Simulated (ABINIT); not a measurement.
# Band structure of Te

Te (space group P3₁21, No. 152); a = 4.457 Å and c = 5.929 Å. The plot shows bands taken from a PBE calculation by ABINIT (a plane-wave cutoff of 1061 eV). Dots are the computed points. Zero is the top of the valence band.

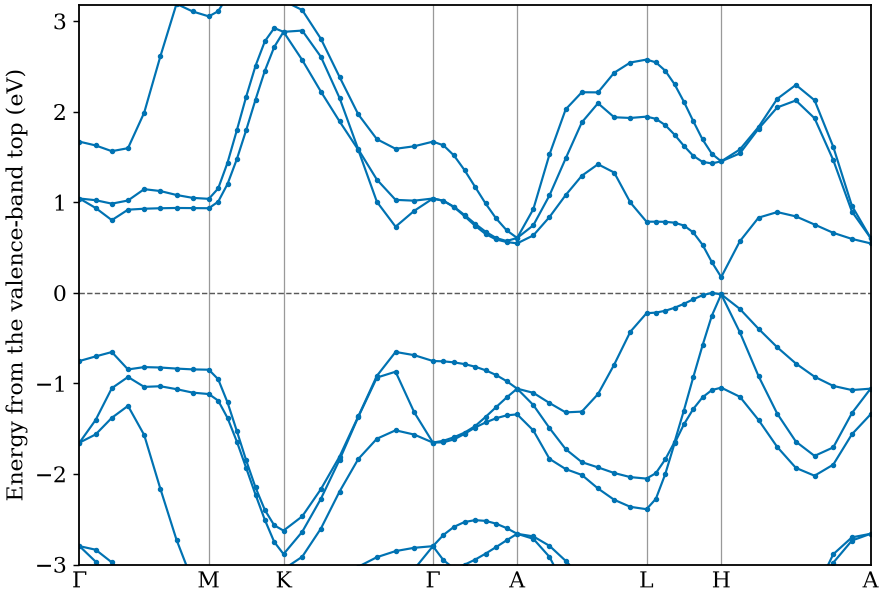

On the lines shown, the highest filled state is between H and L (about 13 % of the way from H), the lowest empty one at H. The gap between them is 0.17 eV and indirect; the smallest vertical gap is 0.19 eV, at H. The run leaves out spin–orbit coupling, which for Te splits and shifts bands noticeably.

| point | highest filled (eV) | lowest empty (eV) | difference (eV) |
| --- | --- | --- | --- |
| Γ | −0.75 | 1.04 | 1.79 |
| M | −0.85 | 0.93 | 1.78 |
| K | −2.62 | 2.88 | 5.51 |
| A | −1.06 | 0.55 | 1.60 |
| L | −0.22 | 0.79 | 1.01 |
| H | −0.02 | 0.17 | 0.19 |

Wall times in the study that this comes from, which may hold more runs than are used here (ABINIT, PBE, Te, 3 atoms, cutoff 39 Ha), all on 8 MPI ranks of Intel Xeon Platinum 8259CL at 2.50GHz (Skylake/Cascade Lake), shared host:

| run | k-mesh | wall time |
| --- | --- | --- |
| SCF | 6×6×4 | 79 s |
| bands | – | 1.8 min |

Each time is that of one step. Some steps read the files of earlier runs, which need not all be listed here.
